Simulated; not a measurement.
# RbBr: accuracy against cost in an optics calculation

Numerical settings are varied one series at a time, to find where the response of RbBr stops changing and what that costs.

Program: an electronic-structure code. Level of theory: DFT, PBE, plane-wave PAW, default files, scalar-relativistic, independent-particle optical response without local fields. Results are calculated unless marked as measured.

The database entry behind the starting cell differs from later determinations by our own check (about 0.5 % short), so it need not match the best structure at ambient conditions.

## (1) Set-up

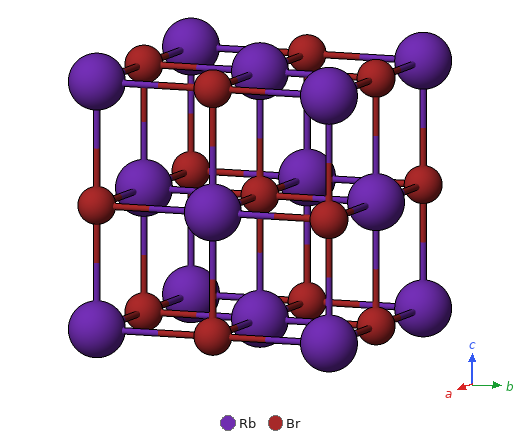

The starting structure, seen slightly off an axis (rubidium purple, bromine red). This picture shows the conventional cell, with its axes. Some periodic images of atoms are drawn too.

## (2) Ground state and bands

First the ground state: is it a metal or has it a gap?

File input.yaml:

```yaml
crystal:
  lattice:
    - [0.0, 3.427, 3.427]
    - [3.427, 0.0, 3.427]
    - [3.427, 3.427, 0.0]
  atoms:
    - { symbol: Rb, position: [0.0, 0.0, 0.0] }
    - { symbol: Br, position: [0.5, 0.5, 0.5] }
kpoints:
  mp_grid: { grid: [6, 6, 6] }
  band_path:
    path:
      - [[0.0, 0.0, 0.0], [0.5, 0.0, 0.5], [0.5, 0.25, 0.75], [0.375, 0.375, 0.75], [0.0, 0.0, 0.0], [0.5, 0.5, 0.5], [0.625, 0.25, 0.625], [0.5, 0.25, 0.75], [0.5, 0.5, 0.5], [0.375, 0.375, 0.75]]
      - [[0.625, 0.25, 0.625], [0.5, 0.0, 0.5]]
    npoints: 5
scf:
  occupations: { method: fermi_dirac, width: 0.05 }
  n_extra_bands: 6
hamiltonian:
  xc: pbe
  pseudopotentials: { kind: paw }
output:
  forces: true
  stress: true
  populations: true
  write_bands: true
```

Run with:

```sh
dft run input.yaml --threads 4 --pin off --max-ram 8192MiB --backend cpu --events-out ev --progress --plain --runs-dir out
```

Output:

```text
[...]
Crystal: 2 atoms, lattice volume = 80.496 Å³
Basis set: ecut = 420 eV, 1591 PW (Γ), exchange–correlation on 72×72×72 points (8 copies of the dense FFT grid, shifted against one another)
Bands: 14, of which v1, the nominal top of the filled ones, is band 8 counted from 1 (7 counted from 0)
[...]
Space group: Fm-3m (ITA 225), of the structure as read, at distance tolerance 4.3e-5 Å
k-points: 16 of 216
[...]
preconditioner: auto → none  [insulator: Δε(μ)=4.357 eV  Ē_g=14.020 eV  σ=0.050 eV  W_gap=1.00  n_scr=14 (ndim 8)  ℏωp=15.5 eV  f_vac=0.082  D(μ)=0.00/eV (n_scr^D=0)  ε∞_Penn≈2.2]
[...]
SCF 1 converged in 6 iterations: F = -6054.053341 eV  dr2 = 4.64e-12
[...]
SCF converged after 6 iterations
Free energy (F): -6054.053341 eV
[...]
Fermi energy:    3.468217 eV
[...]
```

Run time: 0.86 s. Hardware: 4 threads of Arm Neoverse V1, shared host; peak memory 0.32 GiB.

There is a gap, 4.36 eV on the path, so no carriers' term is needed. The cell is left with a pressure of 1.0 GPa, as it stands unrelaxed at this level.

## (3) Spectrum

With the density converged, the vertical transitions are summed over the zone.

input.yaml, the sections that differ from step 2:

```yaml
kpoints:
  mp_grid: { grid: [6, 6, 6] }
scf:
  occupations: { method: fixed }
output:
  optics:
    e_range: [0, 15]
    de: 0.05
    sigma: 0.15
    nscf_kmesh: { grid: [8, 8, 8] }
    bands: { spectra_wanted_up_to: 15 }
# crystal, hamiltonian: as in step 2
```

Output:

```text
[...]
Crystal: 2 atoms, lattice volume = 80.496 Å³
Basis set: ecut = 420 eV, 1591 PW (Γ)
Bands: 12, of which v1, the nominal top of the filled ones, is band 8 counted from 1 (7 counted from 0)
[...]
k-points: 16 of 216
[...]
SCF 1 converged in 7 iterations: F = -6054.053396 eV  dr2 = 6.23e-13
[...]
SCF converged after 7 iterations
Free energy (F): -6054.053396 eV
[...]
Fermi energy:    1.219748 eV
[...]
(head of the table of spectra)
# eps_inf(xx yy zz) = 2.819087 2.819087 2.819087
# eps_inf_bands = all
# eps_inf_summed_bands(xx yy zz) = 2.804221 2.804221 2.804221
# eps_inf_completed(xx yy zz) = 2.819087 2.819087 2.819087
# k_sum = mesh_cells
# eps2_relative_error = 0.0007
# eps_inf_relative_error = 0.0045
# f_sum_n_eff(xx yy zz) = 14.447084 14.447084 14.447084 of n_electrons = 16.000000
# f_sum_n_eff_momentum_only(xx yy zz) = 14.807066 14.807066 14.807066
# n_bands = 32
# n_bands_set_by = photon_energy
# valid_up_to_ev = 22.706970
# evaluated_top_ev = 51.050000
# all_electron_strengths = true
# band_completion = completed
# lanczos_steps = 5
# wanted_up_to_ev = 15.000000
# change_inside_cells = 0.0001 (estimated)
```

Run time: 5.5 s. Hardware: 4 threads; peak memory 0.57 GiB.

The Im ε, any direction has structure finer than the step of the table below, so its rows give means over 1 eV, whole bins alone (the curve runs from 0 to 15 eV). Peaks (eV: height): 7.2: 4.81, 9.2: 4.74, 14.4: 2.58.

Im ε, any direction against photon energy; means over each step:

```
photon energy (eV)  Im ε, any direction
                 3                    0
                 4               0.0336
                 5                0.600
                 6                 1.77
                 7                 3.68
                 8                 1.93
                 9                 3.88
                10                 2.56
                11                0.904
                12                0.924
                13                0.644
                14                 1.42
```

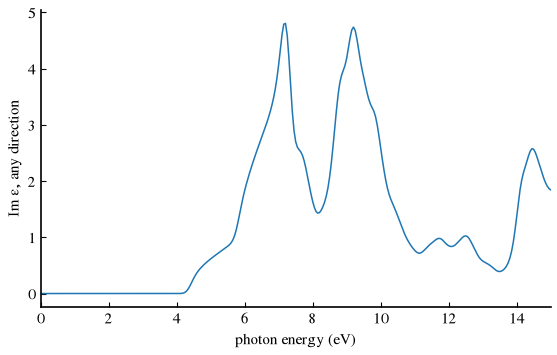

Im ε, any direction, plotted against photon energy.

## (4) K-mesh of the sum at mesh points

A plain sum over mesh points converges slowly, because sharp features of the joint density of states are sampled at few places.

input.yaml, as its differences from that of step 3:

```diff
@@ -20,3 +20,4 @@
     sigma: 0.15
-    nscf_kmesh: { grid: [8, 8, 8] }
+    nscf_kmesh: { grid: [4, 4, 4] }
+    kdotp_interpolation: "off"
     bands: { spectra_wanted_up_to: 15 }
```

The other runs of the series differ from it in this setting alone.

```
k-mesh of the sum at mesh points  electronic dielectric constant ε∞, mean over x, y and z (by symmetry where fewer were run)  against the last (%)  curve against the last (%)   time  memory (GiB)
                           4×4×4                                                                                       2.826                 +0.24                        38.3  1.6 s          0.31
                           5×5×5                                                                                        2.82                 +0.04                        30.5  1.7 s          0.31
                           6×6×6                                                                                       2.819                 +0.01                        27.4    2 s          0.32
                           8×8×8                                                                                       2.819                 -0.00                        14.7  2.5 s          0.35
                        11×11×11                                                                                       2.819                 -0.00                         6.6  3.9 s          0.41
                        15×15×15                                                                                       2.819                 +0.00                         0.0  6.7 s          0.55
```

The curve's departure is the area between Im ε of a run and of the last, over the area under the last, as far as both reach. Times are for 4 threads of Arm Neoverse V1, shared host.

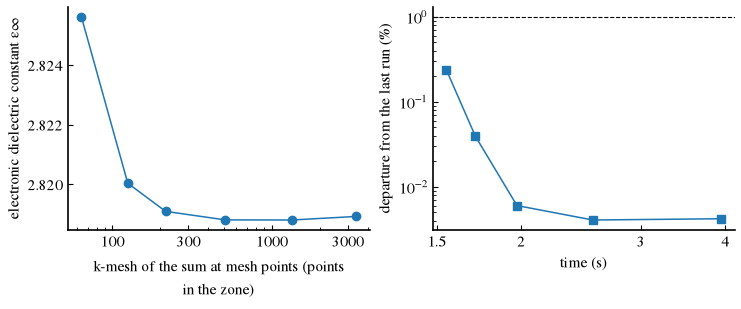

The result against the k-mesh of the sum at mesh points, and its departure from the last run against time; the dashed line marks 1 %.

The Im ε has structure finer than the step of the table below, so its rows give means over 0.5 eV, whole bins alone (the curve runs from 0 to 15 eV). Peaks (eV: height): 4×4×4 5.80: 6.46, 6.70: 4.17, 7.10: 4.07, 7.65: 4.76, 8.15: 2.51, 9.30: 5.38, 9.95: 4.48; 8×8×8 4.85: 1.08, 6.30: 3.41, 7.25: 4.81, 8.70: 3.88, 9.20: 5.85, 14.45: 2.70; 15×15×15 7.15: 4.84, 9.20: 4.82, 14.45: 2.58.

The runs together. Table of Im ε by photon energy; means over each step:

```
photon energy (eV)   4×4×4   8×8×8  15×15×15
               3.5       0       0         0
               4.0  0.0814  0.0102   0.00252
               4.5   0.483   0.199     0.258
               5.0  1.0e-4   0.588     0.624
               5.5   0.995    1.10     0.867
               6.0    2.71    1.46      1.79
               6.5    2.04    3.03      2.77
               7.0    3.55    3.88      4.09
               7.5    3.75    3.18      3.03
               8.0    2.11    1.64      1.75
               8.5    1.96    2.62      2.26
               9.0    3.97    3.93      4.23
               9.5    3.62    3.91      3.89
              10.0    3.08    2.54      2.58
              10.5    1.37    1.48      1.38
              11.0   0.413   0.752     0.789
              11.5    1.58   0.920     0.890
              12.0   0.519   0.885     0.885
              12.5   0.458   0.917     0.961
              13.0   0.817   0.579     0.603
              13.5   0.796   0.487     0.435
              14.0    1.60    1.34      1.39
              14.5    2.01    2.47      2.42
```

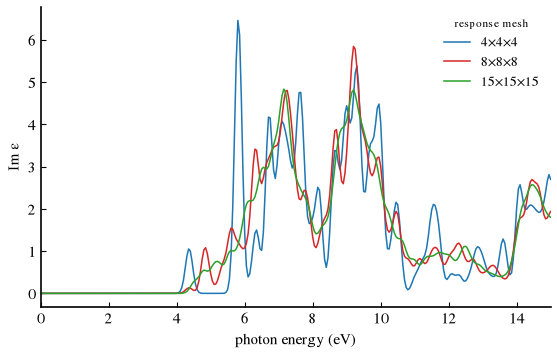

Im ε, plotted against photon energy.

Even the cheapest run, 4×4×4, lies within 1 % of the last. The curve still moves by 7 % between the last two runs.

## (5) K-mesh with k·p interpolation

Interpolation inside the mesh's cells should converge on much coarser meshes.

input.yaml, as its differences from that of step 4:

```diff
@@ -21,3 +21,2 @@
     nscf_kmesh: { grid: [4, 4, 4] }
-    kdotp_interpolation: "off"
     bands: { spectra_wanted_up_to: 15 }
```

The other runs of the series differ from it in this setting alone.

```
k-mesh with k·p interpolation  electronic dielectric constant ε∞, mean over x, y and z (by symmetry where fewer were run)  against the last (%)  main peak (eV)  curve against the last (%)   time  memory (GiB)
                        4×4×4                                                                                       2.819                 -0.01            7.18                         0.2  2.2 s          0.47
                        6×6×6                                                                                       2.819                 -0.00            7.18                         0.0  3.4 s          0.52
                        8×8×8                                                                                       2.819                 +0.01            7.18                         0.1  5.5 s          0.57
                     12×12×12                                                                                       2.819                 +0.00            7.18                         0.0  8.5 s          0.72
```

Times are for 4 threads of Arm Neoverse V1, shared host.

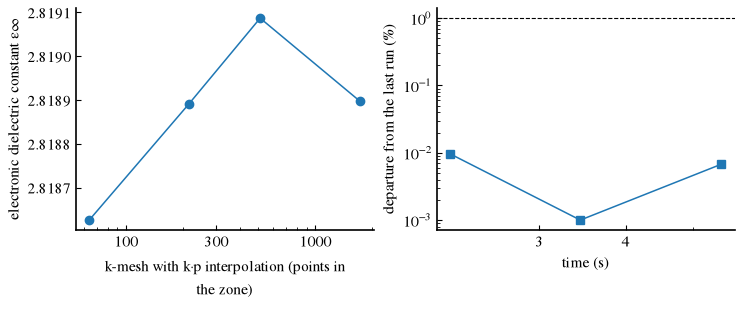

The result against the k-mesh with k·p interpolation, and its departure from the last run against time; the dashed line marks 1 %.

The Im ε has structure finer than the step of the table below, so its rows give means over 1 eV, whole bins alone (the curve runs from 0 to 15 eV). Peaks (eV: height): 4×4×4 7.2: 4.80, 9.2: 4.73, 14.4: 2.58; 8×8×8 7.2: 4.81, 9.2: 4.74, 14.4: 2.58; 12×12×12 7.2: 4.80, 9.2: 4.75, 14.4: 2.58.

The runs together. The Im ε by photon energy; means over each step:

```
photon energy (eV)   4×4×4   8×8×8  12×12×12
                 3       0       0         0
                 4  0.0336  0.0336    0.0336
                 5   0.601   0.600     0.600
                 6    1.77    1.77      1.77
                 7    3.68    3.68      3.68
                 8    1.93    1.93      1.93
                 9    3.88    3.88      3.88
                10    2.56    2.56      2.56
                11   0.905   0.904     0.905
                12   0.923   0.924     0.924
                13   0.644   0.644     0.644
                14    1.42    1.42      1.42
```

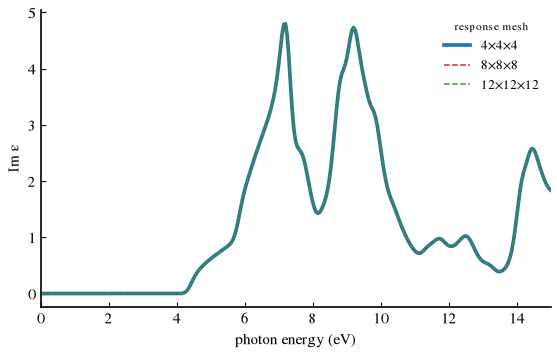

Im ε, plotted against photon energy.

Even the cheapest run, 4×4×4, lies within 1 % of the last. The whole curve is within 5 % from 4×4×4 on.

## (6) Number of bands

Each empty band adds transitions at higher energy and a little to the static response.

input.yaml, as its differences from that of step 5:

```diff
@@ -20,3 +20,3 @@
     sigma: 0.15
-    nscf_kmesh: { grid: [4, 4, 4] }
-    bands: { spectra_wanted_up_to: 15 }
+    nscf_kmesh: { grid: [8, 8, 8] }
+    bands: { spectra_wanted_up_to: 6 }
```

The other runs of the series differ from it in this setting alone.

```
number of bands  ε∞ from the summed bands alone  against the last (%)   time  memory (GiB)
       17 bands                           2.612                 -7.31  3.9 s          0.45
       23 bands                           2.771                 -1.66  4.8 s          0.51
       32 bands                           2.804                 -0.48  5.5 s          0.57
       55 bands                           2.816                 -0.06  7.3 s          0.63
       81 bands                           2.818                 +0.00   11 s           0.7
```

Times are for 4 threads of Arm Neoverse V1, shared host.

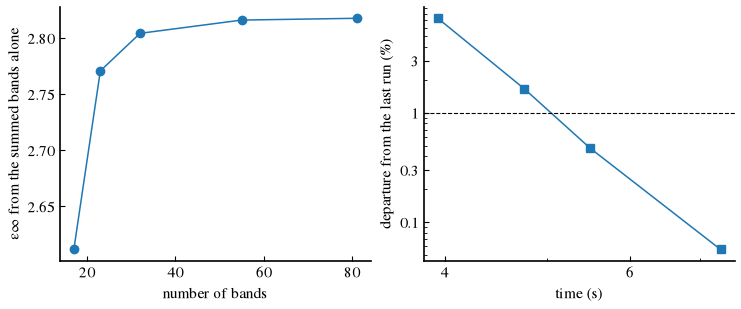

The result against the number of bands, and its departure from the last run against time; the dashed line marks 1 %.

The runs together. The Im ε, 17 bands = 32 bands = 81 bands by photon energy; read off at these points:

```
photon energy (eV)  Im ε, 17 bands = 32 bands = 81 bands
               4.0                                3.4e-5
               4.5                                 0.270
               5.0                                 0.617
               5.5                                 0.841
               6.0                                  1.83
               6.5                                  2.78
               7.0                                  4.08
```

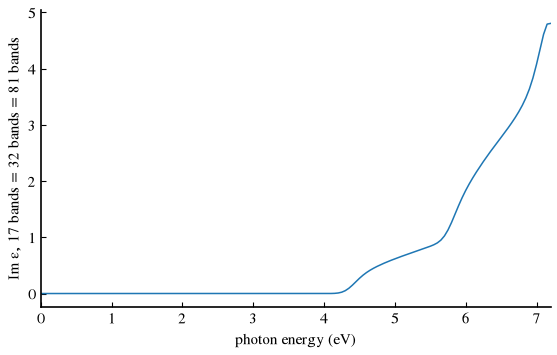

Im ε, 17 bands = 32 bands = 81 bands, plotted against photon energy.

From 32 bands on, the result stays within 1 % of the last run, at 51 % of its time. With the program's estimate for the higher bands added, the runs give 2.819 to 2.820, so the estimate removes most of this error.

## (7) Basis size

The basis has to describe filled and empty states alike.

input.yaml, as its differences from that of step 6:

```diff
@@ -15,2 +15,4 @@
   pseudopotentials: { kind: paw }
+basis:
+  ecutwfc: 230.0
 output:
@@ -21,2 +23,2 @@
     nscf_kmesh: { grid: [8, 8, 8] }
-    bands: { spectra_wanted_up_to: 6 }
+    bands: { spectra_wanted_up_to: 15 }
```

The other runs of the series differ from it in this setting alone.

```
basis size  electronic dielectric constant ε∞, mean over x, y and z (by symmetry where fewer were run)  against the last (%)  main peak (eV)  curve against the last (%)   time  memory (GiB)
    230 eV                                                                                       2.809                 -0.37            7.21                         3.0  3.5 s           0.5
    290 eV                                                                                       2.817                 -0.06            7.18                         0.4    4 s          0.51
    360 eV                                                                                       2.819                 -0.00            7.18                         0.0  4.8 s          0.54
    420 eV                                                                                       2.819                 +0.00            7.18                         0.0  5.5 s          0.57
    520 eV                                                                                       2.819                 +0.00            7.18                         0.0  6.6 s          0.61
    670 eV                                                                                       2.819                 +0.00            7.18                         0.0  9.1 s          0.68
```

Times are for 4 threads of Arm Neoverse V1, shared host.

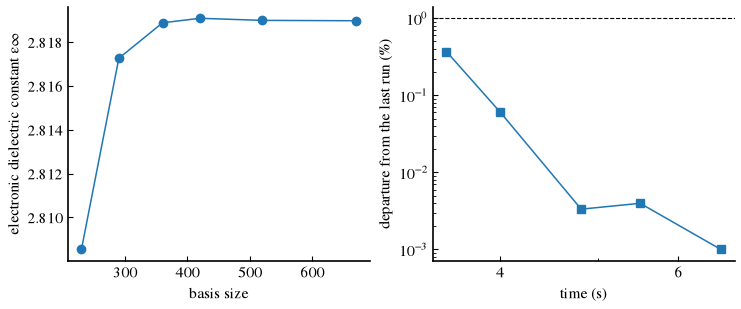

The result against the basis size, and its departure from the last run against time; the dashed line marks 1 %.

Even the cheapest run, 230 eV, lies within 1 % of the last. The whole curve is within 5 % from 230 eV on.

## (8) K-mesh of the static perturbation run

This series holds local fields and the functional's kernel, unlike the sums above. Perturbation theory needs no empty bands, but the field response converges with the mesh more slowly than the energy.

input.yaml, the sections that differ from step 7:

```yaml
kpoints:
  mp_grid: { grid: [3, 3, 3] }
dielectric:
  field_mesh: kpoints
# crystal, scf, hamiltonian: as in step 7
# basis: removed
# output: removed
```

The other runs of the series differ from it in this setting alone.

```
k-mesh of the static perturbation run  electronic dielectric constant ε∞, mean over x, y and z (by symmetry where fewer were run)  against the last (%)    time  memory (GiB)
                                3×3×3                                                                                       2.526                 -0.82  0.94 s          0.35
                                4×4×4                                                                                       2.543                 -0.17   1.4 s          0.36
                                6×6×6                                                                                       2.547                 -0.01   2.7 s           0.4
                                8×8×8                                                                                       2.547                 +0.00   4.8 s          0.47
```

Times are for 4 threads of Arm Neoverse V1, shared host.

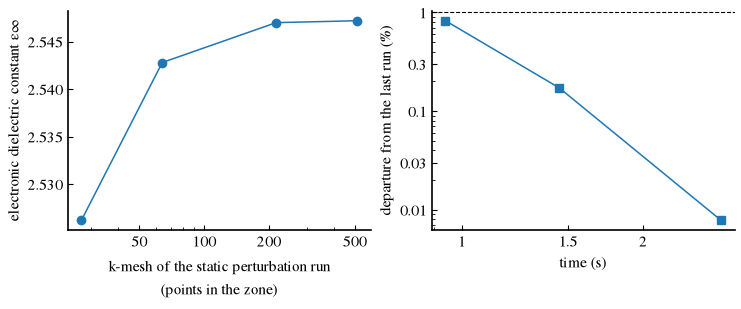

The result against the k-mesh of the static perturbation run, and its departure from the last run against time; the dashed line marks 1 %.

Even the cheapest run, 3×3×3, lies within 1 % of the last.

## (9) Outcome

| Property | Result |
| --- | --- |
| k-mesh of the sum at mesh points | 4×4×4 (2.826, 1.6 s) |
| k-mesh with k·p interpolation | 4×4×4 (2.819, 2.2 s) |
| number of bands | 32 bands (2.804, 5.5 s) |
| basis size | 230 eV (2.809, 3.5 s) |
| k-mesh of the static perturbation run | 3×3×3 (2.526, 0.94 s) |

What this shows: Settings that hold the static response within 1 %: number of bands (summed bands alone): 32 bands; k-mesh of the static perturbation run: 3×3×3; basis size: 230 eV; k-mesh of the sum at mesh points: 4×4×4; k-mesh with k·p interpolation: 4×4×4. The static response is most sensitive to the number of bands (summed bands alone), where the cheapest run is off by 7.3 %. For the whole curve within 5 %: k-mesh with k·p interpolation: 4×4×4; basis size: 230 eV. Converging each setting alone doesn't prove that they hold together. Convergence concerns the numerics only. In the base spectrum excitons and phonon-assisted transitions are missing, and so are local fields; PBE gaps are as a rule too small, which pulls the onset down and ε∞ up. In the base run ε includes the program's bounded estimate of what the bands above those summed add.

[Logs are printed without paths, hosts, clocks, repeated set-up lines and the standing remarks that a program may print on its own settings, such as how far it seeks lower states.]

[Hosts, paths, dates, database ids (printed as entryN), source tags and the programs' standing remarks are cut or masked in the printed files.]
